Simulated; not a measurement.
**Run report: Si$_{16}$O$_{3}$, geometry relaxation (part 3 of 3)**

Si$_{16}$O$_{3}$ (slab, 19 atoms in the cell); DFT PBE+D3(BJ), scalar-relativistic, plane waves, PAW, no spin polarisation; cutoff 420 eV, 2×3×1 k-mesh, Gaussian smearing of 0.05 eV. The structure derives from an entry of the Crystallography Open Database. The input holds or restrains some coordinates. It belongs to a series of runs on one base structure; here: 1 O3 a cell, donor, over a top Si site.

Geometry of the input (Å; fractional positions):
```
7.6672  0.0000  0.0000
0.0000  5.4215  0.0000
0.0000  0.0000  25.9561
Si 0.2500  0.0000  0.3082
Si 0.7500  0.0000  0.3082
Si 0.5000  0.2500  0.3082
Si 0.0000  0.2500  0.3082
Si 0.5000  0.5000  0.3821
Si 0.0000  0.5000  0.3821
Si 0.7500  0.7500  0.3821
Si 0.2500  0.7500  0.3821
Si 0.7500  0.0037  0.4564
Si 0.2500  0.0037  0.4564
Si 0.0000  0.2463  0.4564
Si 0.5000  0.2463  0.4564
Si 0.0000  0.5081  0.5263
Si 0.5000  0.5081  0.5263
Si 0.2500  0.7419  0.5263
Si 0.7500  0.7419  0.5263
O  -0.0302  0.4407  0.7106
O  0.0302  0.5754  0.6702
O  0.0000  0.5081  0.6257
```

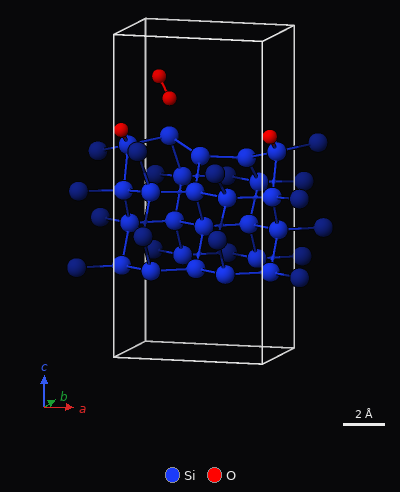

The geometry at step 28 of the log (ball-and-stick view of the cell of the calculation, with the vacuum cut short, seen slightly off an axis; neighbours outside the cell are drawn fainter).

## Output, continued
```
--- Forces (eV/Å), atoms counted from 1 ---
  atom   1  Si     0.06090762     0.48047195     0.13591633
  atom   2  Si    -0.03316619     0.48023645     0.14822689
  atom   3  Si    -0.05047079    -0.53012511     0.20182628
  atom   4  Si     0.05436884    -0.30717661     0.34031019
  atom   5  Si    -0.00659191     0.36705507    -0.55530968
  atom   6  Si     0.00102328    -0.13297916     0.55204860
  atom   7  Si    -0.25585647    -0.28606292    -0.58314014
  atom   8  Si     0.23164742    -0.09065729    -0.24621703
  atom   9  Si     0.00119952    -0.00076784     0.01292129
  atom  10  Si     0.00603158     0.00996502     0.00292191
  atom  11  Si    -0.00336824    -0.00277094    -0.00193223
  atom  12  Si     0.00285818     0.01927976     0.01556401
  atom  13  Si    -0.01672354     0.03730025    -0.00821341
  atom  14  Si     0.00289799    -0.00266887     0.00276082
  atom  15  Si     0.00871734    -0.01260644    -0.00446957
  atom  16  Si    -0.00938332    -0.02159305    -0.02841937
  atom  17  O     -0.00025127    -0.01656043     0.02382670
  atom  18  O      0.00439766    -0.00789661    -0.01109213
  atom  19  O      0.00171109     0.01747264     0.00243891
  max |Σ_I F_I| component: 8.41e-5 eV/Å
--- Band table (eV) ---
  k-point 0: bands = ["-24.1057", "-22.1640", "-18.5303", "-13.3342", "-12.1038", "-11.5351", "-11.4151", "-10.9995", "-10.2947", "-10.1964", "-9.8194", "-9.2490", "-8.9966", "-8.8313", "-8.5124", "-8.1789", "-7.6917", "-7.5578", "-7.4010", "-6.7834", "-6.6348", "-6.4775", "-5.6531", "-5.3300", "-5.1792", "-5.1442", "-4.9500", "-4.8077", "-4.5490", "-4.4251", "-4.0493", "-4.0124", "-3.8964", "-3.8416", "-3.3468", "-2.9513", "-2.7603", "-2.1864", "-2.0961", "-1.9974", "-1.8707", "-1.8074", "-1.2204", "-1.0566", "-0.8054", "-0.3308", "-0.0150", "0.2432", "0.3160", "0.4572", "0.6706", "0.8886", "1.2735", "1.3816", "1.5522", "1.5691", "1.7849", "2.0143", "2.2316", "2.4555"]
  k-point 1: bands = ["-24.1022", "-22.1669", "-18.5276", "-12.9282", "-12.0323", "-11.6453", "-11.2868", "-11.1572", "-10.7710", "-10.1931", "-9.9002", "-9.6194", "-9.0433", "-8.6779", "-8.4518", "-8.3657", "-7.9822", "-7.8145", "-7.3513", "-6.8411", "-6.6704", "-6.3664", "-6.2854", "-5.3642", "-4.9746", "-4.7983", "-4.7471", "-4.5861", "-4.4223", "-4.0513", "-3.8969", "-3.7866", "-3.6744", "-3.6308", "-3.3442", "-2.8589", "-2.6822", "-2.5885", "-2.1343", "-1.9119", "-1.8626", "-1.7516", "-1.5197", "-1.0490", "-0.3998", "-0.0504", "0.4368", "0.5283", "0.7019", "0.7849", "0.9233", "1.1150", "1.3338", "1.5520", "1.7407", "1.9083", "2.0958", "2.2344", "2.3550", "2.5399"]
  k-point 2: bands = ["-24.1057", "-22.1640", "-18.5307", "-12.9699", "-12.6504", "-11.6806", "-11.3824", "-11.2277", "-10.1925", "-9.7489", "-9.6064", "-9.3363", "-9.2101", "-8.7407", "-8.3982", "-8.0585", "-7.8248", "-7.4550", "-7.1863", "-6.8889", "-6.2589", "-5.9809", "-5.7645", "-5.4035", "-5.2091", "-4.9732", "-4.9651", "-4.8398", "-4.6961", "-4.5384", "-4.3954", "-4.1876", "-3.9943", "-3.9214", "-3.6241", "-3.5757", "-3.4193", "-2.9315", "-2.6223", "-2.2876", "-2.2543", "-1.6064", "-1.2359", "-0.9112", "-0.0930", "0.1156", "0.4089", "0.6238", "0.8221", "1.0901", "1.3248", "1.5108", "1.5753", "1.6603", "1.9067", "2.3411", "2.3632", "2.5236", "2.6997", "2.7838"]
  k-point 3: bands = ["-24.1022", "-22.1669", "-18.5280", "-12.5249", "-12.3680", "-11.6833", "-11.3463", "-11.2284", "-10.7830", "-10.6321", "-10.4799", "-9.2954", "-8.8463", "-8.3381", "-8.0144", "-7.8258", "-7.5931", "-7.4380", "-7.2141", "-6.7488", "-6.5806", "-6.5017", "-6.0982", "-5.8420", "-5.3382", "-5.1057", "-5.0421", "-4.9482", "-4.6932", "-4.2916", "-4.1783", "-4.0004", "-3.8421", "-3.7032", "-3.4256", "-3.2892", "-3.1205", "-2.7659", "-2.4939", "-2.0132", "-1.8147", "-1.6292", "-1.5241", "-1.0244", "0.0280", "0.6101", "0.8258", "0.9682", "1.1276", "1.2590", "1.4401", "1.7136", "1.8127", "1.9224", "2.2733", "2.4815", "2.5608", "2.7224", "2.8305", "2.9876"]
--- Relaxed structure (55 steps of the walk, 54 accepted, 0 SCFs on fresh bases) ---
  F+E_penalty+E_count = -11868.99178369 eV   max|allowed force component| = 3.730e-2 eV/Å
  atoms:
    - { symbol: Si, position: [0.24999999999999997, 0.0, 0.3082128224] }
    - { symbol: Si, position: [0.7499999999999999, 0.0, 0.3082128224] }
    - { symbol: Si, position: [0.49999999999999994, 0.25, 0.3082128224] }
    - { symbol: Si, position: [0.0, 0.25, 0.3082128224] }
    - { symbol: Si, position: [0.49999999999999994, 0.5, 0.38206049640000006] }
    - { symbol: Si, position: [0.0, 0.5, 0.38206049640000006] }
    - { symbol: Si, position: [0.7499999999999999, 0.75, 0.38206049640000006] }
    - { symbol: Si, position: [0.24999999999999997, 0.75, 0.38206049640000006] }
    - { symbol: Si, position: [0.7393856122186986, 0.01377135242529942, 0.4521263033997365] }
    - { symbol: Si, position: [0.2686012689725918, 0.014346216037707448, 0.4532054886955448] }
    - { symbol: Si, position: [0.0032490983987619646, 0.21875316908071427, 0.4565234046057711] }
    - { symbol: Si, position: [0.5055381012160488, 0.28457155838450987, 0.45882859730933534] }
    - { symbol: Si, position: [0.003076833952963375, 0.5811857356477105, 0.5346987275362015] }
    - { symbol: Si, position: [0.49438101574318427, 0.45645999570482965, 0.5430932194292958] }
    - { symbol: Si, position: [0.2735938920682077, 0.752796312244497, 0.5240136616116526] }
    - { symbol: Si, position: [0.7181884428457885, 0.7074970677840735, 0.513464386493907] }
    - { symbol: O, position: [0.06169852743699496, 0.6660137129081306, 0.5961441480608403] }
    - { symbol: O, position: [0.19621921191834893, 0.8604516227341685, 0.5834318734068954] }
    - { symbol: O, position: [-0.006881602858198529, 0.2843164401666345, 0.5207631588930164] }
```

## Trajectory as extended XYZ (Å, eV, eV/Å), 5 of the 55 frames kept, from step=1 to step=55
```
19
Lattice="7.6672 0.0000 0.0000 0.0000 5.4215 0.0000 0.0000 0.0000 25.9561" Properties=species:S:1:pos:R:3:forces:R:3 step=1 energy=-11861.62709
Si    1.9168    0.0000    8.0000   -0.0191   0.3033   0.2223
Si    5.7504    0.0000    8.0000    0.0128   0.3473   0.2525
Si    3.8336    1.3554    8.0000    0.0163  -0.3374   0.1469
Si    0.0000    1.3554    8.0000   -0.0107  -0.2980   0.1457
Si    3.8336    2.7108    9.9168    0.0081   0.0584  -0.1120
Si    0.0000    2.7108    9.9168   -0.0165   0.0789  -0.1567
Si    5.7504    4.0661    9.9168   -0.0102  -0.0908  -0.2033
Si    1.9168    4.0661    9.9168    0.0278  -0.0766  -0.1999
Si    5.7504    0.0199   11.8464    0.0515  -0.0459  -0.0170
Si    1.9168    0.0199   11.8464   -0.0090  -0.0143  -0.0182
Si    0.0000    1.3355   11.8464    0.0064  -0.0798  -0.0778
Si    3.8336    1.3355   11.8464   -0.0104  -0.0003  -0.0188
Si    0.0000    2.7545   13.6600    0.1142   0.1193  -0.1933
Si    3.8336    2.7545   13.6600   -0.0149   0.0563   0.0278
Si    1.9168    4.0224   13.6600    0.0807  -0.0134   0.0003
Si    5.7504    4.0224   13.6600   -0.0772  -0.0268   0.1356
O    -0.2316    2.3892   18.4457    0.4149   0.6302  -1.7365
O     0.2316    3.1197   17.3962    0.5076   0.5108   4.0119
O     0.0000    2.7545   16.2400   -1.0710  -1.1187  -2.2074
19
Lattice="7.6672 0.0000 0.0000 0.0000 5.4215 0.0000 0.0000 0.0000 25.9561" Properties=species:S:1:pos:R:3:forces:R:3 step=15 energy=-11864.67124
Si    1.9168    0.0000    8.0000   -0.0338   0.5172   0.2718
Si    5.7504    0.0000    8.0000   -0.0087   0.7607   0.1975
Si    3.8336    1.3554    8.0000   -0.0230  -0.6183   0.0201
Si    0.0000    1.3554    8.0000    0.0752  -0.6593   0.1710
Si    3.8336    2.7108    9.9168   -0.1969   0.0161  -0.0295
Si    0.0000    2.7108    9.9168    0.1990   0.2040  -0.3045
Si    5.7504    4.0661    9.9168    0.0102  -0.0514  -0.0781
Si    1.9168    4.0661    9.9168   -0.0877  -0.1831  -0.2162
Si    5.7982    0.1307   11.7940    0.0047   0.0729  -0.0915
Si    1.9129   -0.1690   11.9618    0.0526   0.1010  -0.0230
Si    0.0945    1.3585   11.8047   -0.0007  -0.0121  -0.0077
Si    3.7693    1.2778   11.8194   -0.0566  -0.0135   0.0079
Si    0.0532    2.6881   13.7784   -0.0234  -0.0365   0.1198
Si    3.5357    3.0626   13.3082    0.0997  -0.0316  -0.0146
Si    1.7630    4.3233   14.1598   -0.0486   0.0065   0.0107
Si    5.6936    3.8313   13.2862   -0.0216  -0.0179   0.0236
O     0.3673    1.9690   17.5436   -0.0130   0.0148   0.0159
O     0.9839    2.0498   16.4946    0.0495   0.0320  -0.0472
O    -0.1327    1.5837   14.9456    0.0240  -0.1012  -0.0268
19
Lattice="7.6672 0.0000 0.0000 0.0000 5.4215 0.0000 0.0000 0.0000 25.9561" Properties=species:S:1:pos:R:3:forces:R:3 step=28 energy=-11865.30752
Si    1.9168    0.0000    8.0000    0.0012   0.5569   0.1456
Si    5.7504    0.0000    8.0000   -0.0297   0.8107   0.1455
Si    3.8336    1.3554    8.0000    0.0237  -0.7286   0.2178
Si    0.0000    1.3554    8.0000    0.0290  -0.6995   0.2668
Si    3.8336    2.7108    9.9168   -0.0846  -0.0641  -0.1188
Si    0.0000    2.7108    9.9168    0.1248   0.3371  -0.4417
Si    5.7504    4.0661    9.9168   -0.0186  -0.1051  -0.0527
Si    1.9168    4.0661    9.9168   -0.0725  -0.1302  -0.0407
Si    5.8222    0.0882   11.8095   -0.0135  -0.0674   0.0305
Si    1.9487   -0.1458   11.9630   -0.0318   0.0249  -0.0971
Si    0.1074    1.3395   11.7560    0.0363   0.0499   0.0258
Si    3.8041    1.2897   11.8517   -0.0358   0.0317   0.1073
Si    0.0141    2.4150   13.8643   -0.0282  -0.1933   0.0218
Si    3.5307    3.0796   13.3541    0.1455  -0.0830  -0.0883
Si    1.5896    4.2257   14.1197   -0.0509  -0.1425   0.4854
Si    5.7302    3.7225   13.2816   -0.0255   0.0099   0.0755
O     1.1688    3.8815   17.1212   -0.0861   0.1768   0.0388
O     1.8108    3.5255   16.1010    0.1481   0.2373  -0.6625
O     0.0436    1.1377   14.7971   -0.0312  -0.0221  -0.0591
19
Lattice="7.6672 0.0000 0.0000 0.0000 5.4215 0.0000 0.0000 0.0000 25.9561" Properties=species:S:1:pos:R:3:forces:R:3 step=41 energy=-11867.79282
Si    1.9168    0.0000    8.0000    0.0735   0.4386   0.1348
Si    5.7504    0.0000    8.0000   -0.0913   0.7429   0.0884
Si    3.8336    1.3554    8.0000    0.0004  -0.6965   0.1425
Si    0.0000    1.3554    8.0000   -0.0003  -0.6357   0.3432
Si    3.8336    2.7108    9.9168    0.0507   0.1926   0.0149
Si    0.0000    2.7108    9.9168    0.0533   0.1692  -0.1342
Si    5.7504    4.0661    9.9168    0.1497  -0.0292  -0.3093
Si    1.9168    4.0661    9.9168   -0.2772   0.1479   0.0287
Si    5.7985    0.0691   11.7815    0.0095   0.0062  -0.0438
Si    1.7184    0.0727   11.8210    0.0343  -0.0338   0.0923
Si   -0.1090    1.5668   11.9764   -0.1577  -0.0912   0.4082
Si    3.7554    1.1560   11.7248   -0.0745   0.0263   0.0282
Si    0.2704    2.7868   14.3264    0.3235   0.4344   0.8820
Si    4.0320    2.9538   13.0905    0.0218  -0.1255   0.0451
Si    2.0701    4.0390   13.6263    0.0963   0.0932  -0.4149
Si    6.0723    3.8730   13.4027    0.0324  -0.1688  -0.2367
O     0.8189    3.7581   15.7441   -1.1048  -1.1744  -0.2935
O     1.9854    4.4730   15.2719    0.7584   0.5109  -0.1452
O    -0.0926    1.2352   14.3754    0.1018   0.1913  -0.6312
19
Lattice="7.6672 0.0000 0.0000 0.0000 5.4215 0.0000 0.0000 0.0000 25.9561" Properties=species:S:1:pos:R:3:forces:R:3 step=55 energy=-11868.99178
Si    1.9168    0.0000    8.0000    0.0609   0.4805   0.1359
Si    5.7504    0.0000    8.0000   -0.0332   0.4802   0.1482
Si    3.8336    1.3554    8.0000   -0.0505  -0.5301   0.2018
Si    0.0000    1.3554    8.0000    0.0544  -0.3072   0.3403
Si    3.8336    2.7108    9.9168   -0.0066   0.3671  -0.5553
Si    0.0000    2.7108    9.9168    0.0010  -0.1330   0.5520
Si    5.7504    4.0661    9.9168   -0.2559  -0.2861  -0.5831
Si    1.9168    4.0661    9.9168    0.2316  -0.0907  -0.2462
Si    5.6690    0.0747   11.7354    0.0012  -0.0008   0.0129
Si    2.0594    0.0778   11.7634    0.0060   0.0100   0.0029
Si    0.0249    1.1860   11.8496   -0.0034  -0.0028  -0.0019
Si    3.8761    1.5428   11.9094    0.0029   0.0193   0.0156
Si    0.0236    3.1509   13.8787   -0.0167   0.0373  -0.0082
Si    3.7905    2.4747   14.0966    0.0029  -0.0027   0.0028
Si    2.0977    4.0813   13.6013    0.0087  -0.0126  -0.0045
Si    5.5065    3.8357   13.3275   -0.0094  -0.0216  -0.0284
O     0.4731    3.6108   15.4736   -0.0003  -0.0166   0.0238
O     1.5045    4.6650   15.1436    0.0044  -0.0079  -0.0111
O    -0.0528    1.5414   13.5170    0.0017   0.0175   0.0024
```

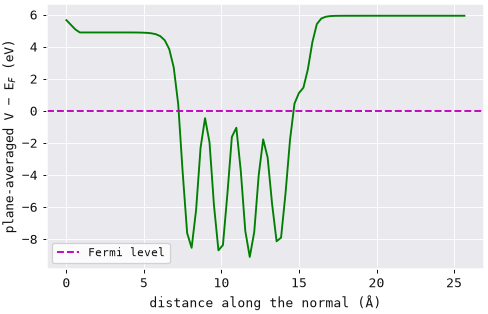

Plane average of the electrostatic potential energy of an electron across the cell, from the Fermi level. The vacuum level lies 5.94 eV above the Fermi level on the upper side and 4.89 eV on the lower.

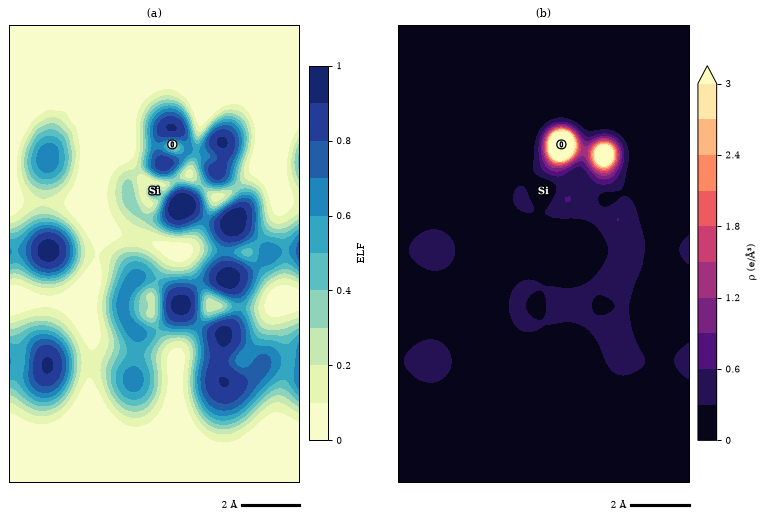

(a) electron localisation function; (b) valence electron density on the (11̄0) plane of the calculation cell, a cut from vacuum to vacuum. Atoms in the plane: Si and O. Si–O (1.72 Å): the density is about 1.1 e/Å³ at the midpoint; the ELF peaks at about 0.85 between the atoms, which marks a polar covalent bond. The density dies away to nearly zero in the vacuum. The plotted fields are those of the smooth pseudo-waves, so they aren't physical inside the PAW spheres.

## Summary

- outcome: converged under the restraints of the input
- electrons treated: 82
- free energy: −11868.9918 eV
- work function, top face: 5.94 eV
- work function, bottom face: 4.89 eV
- Fermi energy: −1.799 eV
- gap on the k-point mesh: none (metallic)
- final volume: 1078.94 Å³
- work function (upper face): 5.94 eV
- largest force (length of the vector) at the end, held atoms and coordinates included: 0.698 eV/Å
- wall time: 22 min (CPU time 42 min)
- peak memory: 1.3 GiB

## Remarks

Notes on the run: the exchange-correlation potential is rough where the density is thin.

Hardware used: 2 threads of AMD EPYC 7R43 (Zen 3). The host was shared, and the program was a development build.
